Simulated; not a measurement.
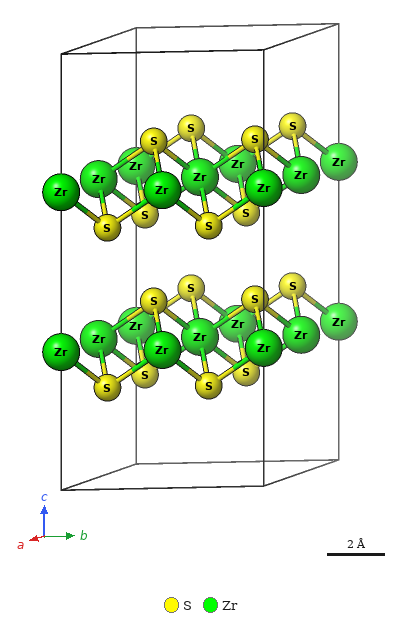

**Figure 1.** The starting structure (ball-and-stick view of the 2 × 2 repeat of the cell, with the vacuum cut short, seen slightly off an axis). Near neighbours in the crystal (not all of them lie inside the picture): S has 3 Zr at 2.56 Å; Zr has 6 S at 2.56 Å.

# ZrS₂: geometry relaxation (part 1 of 2)

ZrS₂ (slab, 6 atoms in the cell), computed with DFT PBE+D3(BJ), scalar-relativistic, plane waves, PAW, no spin polarisation.

The structure derives from a Materials Project entry.

### Log
```
Engine: dft, x86_64-unknown-linux-gnu
Pseudopotentials: kind: paw
Pseudopotential: S, paw, valence charge 6, recommended cutoff 420 eV (normal), S.paw
Pseudopotential: Zr, paw, valence charge 12, recommended cutoff 420 eV (normal), Zr.paw
Functional definition: PBE
  parameter kappa = 0.804
  parameter beta = 0.06672455060314922
  exchange = pbe_x(kappa = kappa, mu = beta*pi^2/3)
  correlation = pbe_c(beta = beta)
Crystal: 6 atoms, lattice volume = 497.214 Å³
Basis set: ecut = 420 eV, 9565 PW (Γ), exchange–correlation on 50×50×600 points (8 copies of the dense FFT grid, shifted against one another)
Bands: 30, of which v1, the nominal top of the filled ones, is band 24 counted from 1 (23 counted from 0)
Symmetry: 12 space group operations
Space group: P-3m1 (ITA 164), of the structure as read, at distance tolerance 7.9e-5 Å
k-points: 12 of 81
Non-local potential: S, projectors of the file, l = 0: 2, l = 1: 2, l = 2: 2
Non-local potential: Zr, projectors of the file, l = 0: 3, l = 1: 2, l = 2: 2, l = 3: 2
PAW form: soft (Blöchl's): semilocal exchange-correlation on the pseudo side does not see the compensation charge
PAW one-centre angular grid: S, 110 points (default); XC on 64 Gauss nodes
PAW one-centre angular grid: Zr, 590 points (default); XC on 64 Gauss nodes
Initial density: superposition of atomic densities (neutral atoms: chi_scale 0, normalization atom), corrected by the library's trained network
Initial wavefunctions: pseudopotential atomic-orbital guess
Functional: x = pbe(κ = 0.804, μ = 0.2195149727645171), c = pbe(β = 0.06672455060314922)
SCF iter   1: F=—  HF=-11987.028579 eV  |F-HF|=—  |Δ(HF+E_count)|=         —  Δρ=9.60e-4  dr2=3.18e-2  ethr=1.77e-3  ⟨swp⟩=7.3  Hψ=1924  notcnv=0  defer=43
preconditioner: auto → Resta (q_TF=auto, 1.848 Å⁻¹)  ε∞=2.7  [insulator: Δε(μ)=1.028 eV  Ē_g=7.253 eV  n_scr=24 (ndim 8)  ℏωp=9.4 eV  f_vac=0.715  ε∞_Penn≈2.7  vacuum switching on, ρ_ref=3.8e-3 e/Å³]
SCF iter   2: F=—  HF=-11987.028511 eV  |F-HF|=—  |Δ(HF+E_count)|=   6.79e-5  Δρ=9.07e-4  dr2=2.54e-2  ethr=6.62e-5  ⟨swp⟩=4.2  Hψ=828  notcnv=0  defer=48
SCF iter   3: F=—  HF=-11987.025797 eV  |F-HF|=—  |Δ(HF+E_count)|=   2.71e-3  Δρ=3.29e-4  dr2=5.20e-4  ethr=5.29e-5  ⟨swp⟩=2.4  Hψ=480  notcnv=0  defer=48
SCF iter   4: F=—  HF=-11987.026750 eV  |F-HF|=—  |Δ(HF+E_count)|=   9.53e-4  Δρ=1.09e-4  dr2=1.84e-4  ethr=1.08e-6  ⟨swp⟩=3.1  Hψ=817  notcnv=0  defer=48
SCF iter   5: F=—  HF=-11987.026767 eV  |F-HF|=—  |Δ(HF+E_count)|=   1.69e-5  Δρ=3.74e-5  dr2=1.37e-5  ethr=3.84e-7  ⟨swp⟩=3.0  Hψ=722  notcnv=0  defer=46
SCF iter   6: F=—  HF=-11987.026846 eV  |F-HF|=—  |Δ(HF+E_count)|=   7.88e-5  Δρ=2.74e-5  dr2=1.37e-5  ethr=2.85e-8  ⟨swp⟩=3.0  Hψ=743  notcnv=0  defer=45
SCF iter   7: F=—  HF=-11987.026843 eV  |F-HF|=—  |Δ(HF+E_count)|=   2.92e-6  Δρ=7.73e-6  dr2=4.75e-7  ethr=2.85e-8  ⟨swp⟩=2.5  Hψ=520  notcnv=0  defer=45
SCF iter   8: F=-11987.026844 eV  HF=-11987.026844 eV  |F-HF|=8.75e-9  |Δ(HF+E_count)|=   6.74e-7  Δρ=1.59e-6  dr2=1.15e-8  ethr=2.08e-10  ⟨swp⟩=20.3  Hψ=2810  notcnv=0
SCF 1 converged in 8 iterations: F = -11987.026844 eV  dr2 = 1.15e-8
  greatest PAW one-centre occupation: 0.995 electrons in one spin orbital (limit 2), on the Zr atom at site 4 (counted from 0), in its partial waves of l = 0
relax step   1: F+E_penalty+E_count = -11987.02684362 eV  Δ(F+E_penalty+E_count) = +0.000e0 eV  max|allowed force component| = 5.551e-4 eV/Å  Δτ_max = 0.0000 Å  P = -0.007 N/m  Ω = 497.214 Å³  fix = [c, alpha, beta]  reactions: c -0.000 N/m  (8 SCF iters, dr2 threshold 1.00e-7 eV, accepted)
Crystal: 6 atoms, lattice volume = 497.166 Å³
Initial density: handed on by an earlier stage of this run
Initial wavefunctions: those handed on with the density
iter 1 solved again at ethr=7.35e-8 eV; its pass at ethr=3.10e-3 eV (dr2=3.53e-5 eV) is discarded
SCF iter   1: F=—  HF=-11987.026770 eV  |F-HF|=—  |Δ(HF+E_count)|=         —  Δρ=8.31e-5  dr2=4.18e-5  ethr=7.35e-8  ⟨swp⟩=3.0  Hψ=1444  notcnv=0  defer=24
preconditioner: auto → Resta (q_TF=auto, 1.848 Å⁻¹)  ε∞=2.7  [insulator: Δε(μ)=1.039 eV  Ē_g=7.248 eV  n_scr=24 (ndim 8)  ℏωp=9.4 eV  f_vac=0.715  ε∞_Penn≈2.7  vacuum switching on, ρ_ref=3.8e-3 e/Å³]
SCF iter   2: F=—  HF=-11987.026885 eV  |F-HF|=—  |Δ(HF+E_count)|=   1.15e-4  Δρ=4.02e-5  dr2=2.56e-5  ethr=7.35e-8  ⟨swp⟩=2.6  Hψ=535  notcnv=0  defer=24
SCF iter   3: F=—  HF=-11987.026886 eV  |F-HF|=—  |Δ(HF+E_count)|=   6.54e-7  Δρ=3.09e-5  dr2=5.89e-6  ethr=5.33e-8  ⟨swp⟩=2.7  Hψ=510  notcnv=0  defer=24
SCF iter   4: F=—  HF=-11987.026885 eV  |F-HF|=—  |Δ(HF+E_count)|=   1.24e-6  Δρ=1.35e-5  dr2=1.32e-6  ethr=1.23e-8  ⟨swp⟩=2.6  Hψ=583  notcnv=0  defer=24
SCF iter   5: F=—  HF=-11987.026843 eV  |F-HF|=—  |Δ(HF+E_count)|=   4.21e-5  Δρ=3.90e-6  dr2=1.34e-7  ethr=2.75e-9  ⟨swp⟩=2.9  Hψ=620  notcnv=0  defer=24
SCF iter   6: F=—  HF=-11987.026843 eV  |F-HF|=—  |Δ(HF+E_count)|=   6.47e-9  Δρ=1.25e-6  dr2=1.12e-8  ethr=2.79e-10  ⟨swp⟩=2.8  Hψ=639  notcnv=0  defer=24
SCF iter   7: F=—  HF=-11987.026843 eV  |F-HF|=—  |Δ(HF+E_count)|=   3.57e-9  Δρ=3.55e-7  dr2=4.56e-10  ethr=2.34e-11  ⟨swp⟩=3.1  Hψ=738  notcnv=0  defer=24
SCF iter   8: F=-11987.026843 eV  HF=-11987.026843 eV  |F-HF|=2.91e-11  |Δ(HF+E_count)|=  1.36e-10  Δρ=6.60e-8  dr2=2.12e-11  ethr=1.00e-12  ⟨swp⟩=10.8  Hψ=2936  notcnv=0
SCF 2 converged in 8 iterations: F = -11987.026843 eV  dr2 = 2.12e-11
relax step   2: F+E_penalty+E_count = -11987.02684269 eV  Δ(F+E_penalty+E_count) = +9.276e-7 eV  max|allowed force component| = 1.712e-3 eV/Å  Δτ_max = 0.0020 Å  P = +0.001 N/m  Ω = 497.166 Å³  energy of the carried Pulay correction = +1.356e-6 eV  fix = [c, alpha, beta]  (8 SCF iters, dr2 threshold 3.86e-11 eV, rejected (line search))
Crystal: 6 atoms, lattice volume = 497.167 Å³
iter 1 solved again at ethr=3.96e-8 eV; its pass at ethr=3.10e-3 eV (dr2=1.90e-5 eV) is discarded
SCF iter   1: F=—  HF=-11987.026765 eV  |F-HF|=—  |Δ(HF+E_count)|=         —  Δρ=6.24e-5  dr2=2.24e-5  ethr=3.96e-8  ⟨swp⟩=3.0  Hψ=1439  notcnv=0  defer=24
SCF iter   2: F=—  HF=-11987.026893 eV  |F-HF|=—  |Δ(HF+E_count)|=   1.27e-4  Δρ=3.01e-5  dr2=1.37e-5  ethr=3.96e-8  ⟨swp⟩=2.5  Hψ=508  notcnv=0  defer=24
SCF iter   3: F=—  HF=-11987.026888 eV  |F-HF|=—  |Δ(HF+E_count)|=   4.70e-6  Δρ=2.32e-5  dr2=3.57e-6  ethr=2.85e-8  ⟨swp⟩=2.7  Hψ=531  notcnv=0  defer=24
SCF iter   4: F=—  HF=-11987.026845 eV  |F-HF|=—  |Δ(HF+E_count)|=   4.29e-5  Δρ=1.02e-5  dr2=7.83e-7  ethr=7.44e-9  ⟨swp⟩=2.2  Hψ=548  notcnv=0  defer=24
SCF iter   5: F=—  HF=-11987.026845 eV  |F-HF|=—  |Δ(HF+E_count)|=   1.22e-8  Δρ=2.91e-6  dr2=7.58e-8  ethr=1.63e-9  ⟨swp⟩=3.0  Hψ=620  notcnv=0  defer=24
SCF iter   6: F=—  HF=-11987.026845 eV  |F-HF|=—  |Δ(HF+E_count)|=   4.41e-9  Δρ=9.22e-7  dr2=6.55e-9  ethr=1.58e-10  ⟨swp⟩=3.0  Hψ=653  notcnv=0  defer=24
SCF iter   7: F=—  HF=-11987.026845 eV  |F-HF|=—  |Δ(HF+E_count)|=   1.91e-9  Δρ=2.52e-7  dr2=2.25e-10  ethr=1.37e-11  ⟨swp⟩=3.0  Hψ=722  notcnv=0  defer=24
SCF iter   8: F=—  HF=-11987.026845 eV  |F-HF|=—  |Δ(HF+E_count)|=  1.13e-10  Δρ=4.12e-8  dr2=1.20e-11  ethr=4.69e-13 (applied; sched 1.00e-12)  ⟨swp⟩=3.2  Hψ=789  notcnv=0  defer=24
SCF iter   9: F=—  HF=-11987.026845 eV  |F-HF|=—  |Δ(HF+E_count)|=  5.46e-11  Δρ=9.24e-9  dr2=6.21e-13  ethr=2.49e-14 (applied; sched 1.00e-12)  ⟨swp⟩=3.3  Hψ=745  notcnv=0  defer=24
SCF iter  10: F=-11987.026845 eV  HF=-11987.026845 eV  |F-HF|=8.55e-11  |Δ(HF+E_count)|=  6.73e-11  Δρ=2.52e-9  dr2=4.57e-14  ethr=1.00e-12  ⟨swp⟩=11.5  Hψ=2455  notcnv=0
SCF 3 converged in 10 iterations: F = -11987.026845 eV  dr2 = 4.57e-14
relax step   3: F+E_penalty+E_count = -11987.02684508 eV  Δ(F+E_penalty+E_count) = -1.455e-6 eV  max|allowed force component| = 1.329e-3 eV/Å  Δτ_max = 0.0006 Å  P = +0.009 N/m  Ω = 497.167 Å³  energy of the carried Pulay correction = +1.345e-6 eV  fix = [c, alpha, beta]  reactions: c +0.000 N/m  (10 SCF iters, accepted)
Crystal: 6 atoms, lattice volume = 497.184 Å³
iter 1 solved again at ethr=6.35e-10 eV; its pass at ethr=3.10e-3 eV (dr2=3.05e-7 eV) is discarded
SCF iter   1: F=—  HF=-11987.026723 eV  |F-HF|=—  |Δ(HF+E_count)|=         —  Δρ=3.80e-6  dr2=3.08e-7  ethr=6.35e-10  ⟨swp⟩=2.4  Hψ=1398  notcnv=0
SCF iter   2: F=—  HF=-11987.026845 eV  |F-HF|=—  |Δ(HF+E_count)|=   1.22e-4  Δρ=2.04e-6  dr2=6.92e-8  ethr=6.35e-10  ⟨swp⟩=3.0  Hψ=643  notcnv=0
SCF iter   3: F=—  HF=-11987.026845 eV  |F-HF|=—  |Δ(HF+E_count)|=   1.03e-8  Δρ=7.33e-7  dr2=5.71e-9  ethr=1.44e-10  ⟨swp⟩=2.6  Hψ=534  notcnv=0
SCF iter   4: F=—  HF=-11987.026845 eV  |F-HF|=—  |Δ(HF+E_count)|=  2.93e-10  Δρ=3.73e-7  dr2=2.17e-9  ethr=1.19e-11  ⟨swp⟩=3.3  Hψ=715  notcnv=0
SCF iter   5: F=—  HF=-11987.026845 eV  |F-HF|=—  |Δ(HF+E_count)|=  2.55e-11  Δρ=1.67e-7  dr2=1.09e-10  ethr=4.52e-12  ⟨swp⟩=2.8  Hψ=552  notcnv=0
SCF iter   6: F=-11987.026845 eV  HF=-11987.026845 eV  |F-HF|=5.46e-11  |Δ(HF+E_count)|=  5.28e-11  Δρ=3.78e-8  dr2=8.99e-12  ethr=1.00e-12  ⟨swp⟩=8.4  Hψ=2059  notcnv=0
SCF 4 converged in 6 iterations: F = -11987.026845 eV  dr2 = 8.99e-12
relax step   4: F+E_penalty+E_count = -11987.02684487 eV  Δ(F+E_penalty+E_count) = +2.097e-7 eV  max|allowed force component| = 7.323e-5 eV/Å  Δτ_max = 0.0001 Å  P = +0.000 N/m  Ω = 497.184 Å³  energy of the carried Pulay correction = +8.374e-7 eV  fix = [c, alpha, beta]  reactions: c +0.000 N/m  (6 SCF iters, dr2 threshold 5.60e-11 eV, accepted)
Initial wavefunctions: pseudopotential atomic-orbital guess (no wavefunctions were taken with the density)
iter 1 solved again at ethr=5.39e-8 eV; its pass at ethr=3.10e-3 eV (dr2=2.59e-5 eV) is discarded
SCF iter   1: F=—  HF=-11987.026762 eV  |F-HF|=—  |Δ(HF+E_count)|=         —  Δρ=5.81e-7  dr2=2.20e-9  ethr=5.39e-8  ⟨swp⟩=6.6  Hψ=3650  notcnv=0  defer=48
eigensolver tolerance schedule: the retry pair's looser diagonalisation over-reported the residual by 11774.46 of it (diagonalisation noise at 0.26 of the residual, at the tolerance the schedule requests for it); recorded, not acted on — ethr = c·dr2/N_el stays at c = 1.0e-1
preconditioner: auto → Resta (q_TF=auto, 1.848 Å⁻¹)  ε∞=2.7  [insulator: Δε(μ)=1.039 eV  Ē_g=7.259 eV  n_scr=24 (ndim 8)  ℏωp=9.4 eV  f_vac=0.715  ε∞_Penn≈2.7  vacuum switching on, ρ_ref=3.8e-3 e/Å³]
SCF iter   2: F=—  HF=-11987.026844 eV  |F-HF|=—  |Δ(HF+E_count)|=   8.15e-5  Δρ=5.10e-7  dr2=3.53e-9  ethr=4.58e-12  ⟨swp⟩=5.9  Hψ=1436  notcnv=0  defer=48
SCF iter   3: F=—  HF=-11987.026844 eV  |F-HF|=—  |Δ(HF+E_count)|=  5.17e-10  Δρ=2.53e-7  dr2=5.45e-10  ethr=4.58e-12  ⟨swp⟩=2.0  Hψ=451  notcnv=0  defer=48
SCF iter   4: F=—  HF=-11987.026844 eV  |F-HF|=—  |Δ(HF+E_count)|=  1.20e-10  Δρ=1.67e-7  dr2=2.12e-10  ethr=1.14e-12  ⟨swp⟩=2.4  Hψ=497  notcnv=0  defer=48
SCF iter   5: F=—  HF=-11987.026844 eV  |F-HF|=—  |Δ(HF+E_count)|=  4.37e-11  Δρ=1.26e-7  dr2=1.13e-10  ethr=4.42e-13 (applied; sched 1.00e-12)  ⟨swp⟩=1.5  Hψ=398  notcnv=0  defer=48
SCF iter   6: F=—  HF=-11987.026844 eV  |F-HF|=—  |Δ(HF+E_count)|=  3.64e-11  Δρ=3.65e-8  dr2=4.49e-12  ethr=2.35e-13 (applied; sched 1.00e-12)  ⟨swp⟩=2.3  Hψ=520  notcnv=0  defer=48
SCF iter   7: F=—  HF=-11987.026844 eV  |F-HF|=—  |Δ(HF+E_count)|=  1.82e-12  Δρ=1.75e-8  dr2=4.40e-12  ethr=9.34e-15 (applied; sched 1.00e-12)  ⟨swp⟩=3.2  Hψ=625  notcnv=0  defer=48
SCF iter   8: F=—  HF=-11987.026844 eV  |F-HF|=—  |Δ(HF+E_count)|=  1.82e-11  Δρ=1.49e-8  dr2=1.86e-12  ethr=9.16e-15 (applied; sched 1.00e-12)  ⟨swp⟩=2.0  Hψ=420  notcnv=0  defer=48
SCF iter   9: F=-11987.026844 eV  HF=-11987.026844 eV  |F-HF|=1.82e-11  |Δ(HF+E_count)|=  1.18e-10  Δρ=5.14e-9  dr2=1.27e-13  ethr=1.00e-12  ⟨swp⟩=17.9  Hψ=2702  notcnv=0
SCF 5 converged in 9 iterations: F = -11987.026844 eV  dr2 = 1.27e-13
relax step   5: F+E_penalty+E_count = -11987.02684390 eV  Δ(F+E_penalty+E_count) = +9.674e-7 eV  max|allowed force component| = 7.373e-5 eV/Å  Δτ_max = 0.0000 Å  P = +0.000 N/m  Ω = 497.184 Å³  fix = [c, alpha, beta]  reactions: c +0.000 N/m  stress off target by 3.67e-5 N/m on what of the cell is left free  SCF on the basis re-selected at this cell (its energy is not comparable with the rows above)  (9 SCF iters)
```

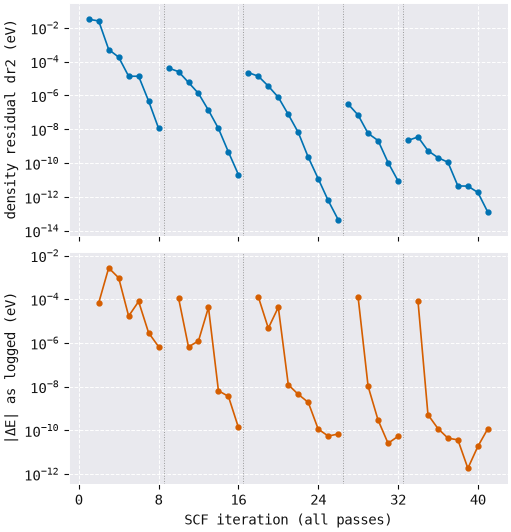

**Figure 2.** Convergence of the self-consistent field: density residual dr2 and size of the energy change against the SCF iteration. The dotted lines part the SCF passes of the relaxation: geometry steps, rejected trials and re-solves on a re-selected basis. The 5 passes take 6 to 10 iterations each, 41 in all.

Time and hardware: the PBE+D3(BJ) cell relaxation behind this (6 atoms in its input) took 22 s on 2 threads of Intel Xeon 6975P-C (Granite Rapids), with a peak memory of 0.83 GiB. Launch command: `dft run input.yaml --threads 2 --pin off --max-ram 5120MiB --backend cpu --events-out ev --progress --plain --runs-dir out`. The host was shared, so the time is rough. The program was a development build.
